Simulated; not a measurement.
# B2H (quartet): inputs that go wrong at distance B1–H3 = 2.190 Å

3 inputs are run for B2H (quartet) as typed; the log has to tell whether the result can be used and what must change.

Program: an electronic-structure code, Gaussian basis. Level of theory: the settings change from run to run. These are calculated values, not measurements.

24 further runs of the same task are left out: 2 for a known fault of the program, 17 that didn't finish, 5 set aside as unsound or not needed.

### Step 1. The geometry

The geometry derives from a PBE0/def2-TZVP stationary point (not a proven minimum). One bond is set to the value named and the two fragments are kept rigid.

3 atoms, charge 0, spin multiplicity 4.

Atoms are counted from 1 here; the program's logs count them from 0.

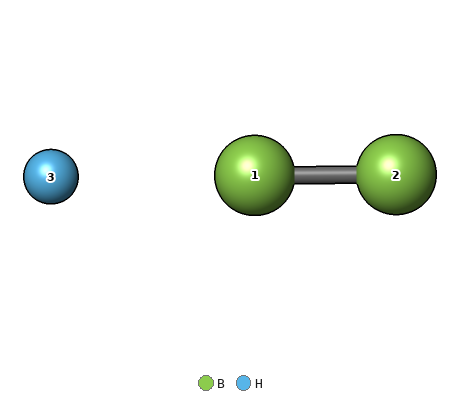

The geometry (boron green, hydrogen blue); atoms are numbered from 1 in the order of the file.

### Step 2. Input 1

File in.yaml:

```yaml
crystal:
  periodic: [false, false, false]
  atoms:
    - {symbol: B, position_ang: [0.000000, 0.000000, -0.223191]}
    - {symbol: B, position_ang: [0.000000, 0.000000, -1.743618]}
    - {symbol: H, position_ang: [0.000000, 0.000000, 1.966809]}
basis:
  gaussian: {orbitals: 6-31G}
magnetization: {spin_polarized: false, initial_magnetization: 3}
hamiltonian: {xc: {name: r2SCAN}}
correlation: {method: ccsdt_q, electrons: all}
scf: {max_iter: 3}
output: {forces: true}
```

Run with:

```
dft run in.yaml --threads 1 --pin off --events-out ev --progress --plain --max-ram 2393MiB
```

Output:

```text
Error: invalid value for `basis.gaussian`: such a run doesn't read scf.max_iter; remove what it names
```

It took 0.03 s on 1 thread of Intel Xeon at 2.50GHz, shared host.

What is wrong: The run was refused. The input holds a key that the program doesn't read here. To mend it, remove it or spell it as the reference does.

### Step 3. Input 2

File in.yaml:

```yaml
crystal:
  periodic: [false, false, false]
  atoms:
    - {symbol: B, position_ang: [0.000000, 0.000000, -0.223191]}
    - {symbol: B, position_ang: [0.000000, 0.000000, -1.743618]}
    - {symbol: H, position_ang: [0.000000, 0.000000, 1.966809]}
basis:
  gaussian: {orbitals: def2-SVPD, point_charges: [{charge: 1.00, position_ang: [2.942, 0.174, -0.442]}]}
magnetization: {spin_polarized: false, initial_magnetization: 3}
hamiltonian: {pseudopotentials: {relativity: scalar}}
correlation: {method: mp2, frozen_orbitals: {B: 20}}
```

The command is unchanged.

Output:

```text
Functional definition: HF
  name "HF"
  cite "Fock, Z. Phys. 61, 126 (1930) doi:10.1007/BF01340294"
  parent pbe
  exchange = exact_x
  correlation = 0
Error: "frozen_orbitals" has no count for H
```

Run time: 0.06 s. Hardware: 1 thread of Intel Xeon at 2.50GHz, shared host.

Diagnosis: The run was refused. The frozen-orbital counts are incomplete or too large. Cure: leave frozen_orbitals out, or give each element a count that its core has.

### Step 4. Input 3

File in.yaml:

```yaml
crystal:
  periodic: [false, false, false]
  atoms:
    - {symbol: B, position_ang: [0.000000, 0.000000, -0.223191]}
    - {symbol: B, position_ang: [0.000000, 0.000000, -1.743618]}
    - {symbol: H, position_ang: [0.000000, 0.000000, 1.966809]}
basis:
  gaussian: {orbitals: aug-cc-pVTZ}
magnetization: {spin_polarized: false, initial_magnetization: 3}
correlation: {method: ccsdtq, electrons: all}
```

Same command.

Output:

```text
Functional definition: HF
  name "HF"
  cite "Fock, Z. Phys. 61, 126 (1930) doi:10.1007/BF01340294"
  parent pbe
  exchange = exact_x
  correlation = 0
1292 factors; integrals over basis functions are off by at most 1.6e-7 eV
mean field evaluation 1: about -1348.9378 eV, gradient 8.6e0 eV
mean field evaluation 2: about -1348.9456 eV, gradient 8.6e0 eV
mean field evaluation 4: about -1350.3573 eV, gradient 4.3e0 eV
mean field evaluation 8: about -1351.1319 eV, gradient 5.0e-1 eV
mean field evaluation 16: about -1348.9378 eV, gradient 8.6e0 eV
mean field evaluation 32: about -1349.2636 eV, gradient 3.0e-3 eV
mean field evaluation 64: about -1348.8658 eV, gradient 4.0e-1 eV
mean field evaluation 96: about -1347.9919 eV, gradient 6.2e-4 eV
mean field evaluation 128: about -1348.4700 eV, gradient 5.6e-4 eV
mean field evaluation 160: about -1349.2610 eV, gradient 3.4e-1 eV
mean field evaluation 192: about -1347.9845 eV, gradient 5.3e-1 eV
mean field evaluation 224: about -1347.9919 eV, gradient 1.2e-3 eV
mean field evaluation 256: about -1340.4612 eV, gradient 2.3e-1 eV
mean field evaluation 288: about -1340.4620 eV, gradient 6.9e-4 eV
mean field evaluation 320: about -1347.9919 eV, gradient 6.2e-4 eV
mean field -1351.13898619 eV, -49.6534419077 hartree, gradient 2.9e-6 eV, S^2 3.750000; 6 other end points of the search recorded, 0 dependent functions left out
mean field evaluation 352: about -1349.5789 eV, gradient 3.9e0 eV
mean field evaluation 384: about -1349.5903 eV, gradient 1.2e-4 eV
mean field evaluation 416: about -1351.5287 eV, gradient 2.1e0 eV
determinant -1351.13898619 eV, -49.6534419077 hartree, with singles and doubles -1356.72912820 eV, -49.8588758371 hartree
determinant -1349.26358485 eV, -49.5845221795 hartree, with singles and doubles -1354.20340975 eV, -49.7660573962 hartree
determinant -1348.87572131 eV, -49.5702684574 hartree, with singles and doubles -1354.01130690 eV, -49.7589977466 hartree
determinant -1348.46996967 eV, -49.5553573598 hartree, with singles and doubles -1353.14286395 eV, -49.7270830569 hartree
determinant -1347.99189418 eV, -49.5377884095 hartree, with singles and doubles -1353.41000179 eV, -49.7369001914 hartree
determinant -1350.88021301 eV, -49.6439321685 hartree, with singles and doubles -1356.72629049 eV, -49.8587715535 hartree
determinant -1350.88021301 eV, -49.6439321685 hartree, with singles and doubles -1356.64058359 eV, -49.8556218830 hartree
determinant -1351.13898619 eV, -49.6534419077 hartree, with singles and doubles -1356.64039048 eV, -49.8556147863 hartree
unrestricted determinant -1352.06019771 eV, -49.6872958064 hartree, S^2 4.4404
reference -1351.13898619 eV, -49.6534419077 hartree; 7, 4 occupied and 108, 111 virtual orbitals, 1292 factors
Error: with its amplitudes the run needs 176.20 GiB of memory by its plan, which may be too low or too high, and 2.33 GiB are given
refused for memory
```

Wall time 78 s (1 thread of Intel Xeon at 2.50GHz, shared host); peak memory 1.2 GiB.

**Diagnosis.** The run was refused for memory. The method is too large for the memory allowed. Fix: freeze cores, shrink the basis or take a lower level.

### Step 5. Summary

| input | level | ended | cause | time |
| --- | --- | --- | --- | --- |
| 1 | CCSDT(Q)/6-31G | refused | the input holds a key that the program doesn't read here | 0.03 s |
| 2 | MP2 on ROHF/def2-SVPD | refused | the frozen-orbital counts are incomplete or too large | 0.06 s |
| 3 | CCSDTQ on ROHF/aug-cc-pVTZ | out of memory | the method is too large for the memory allowed | 78 s |

2 refused, 1 out of memory.
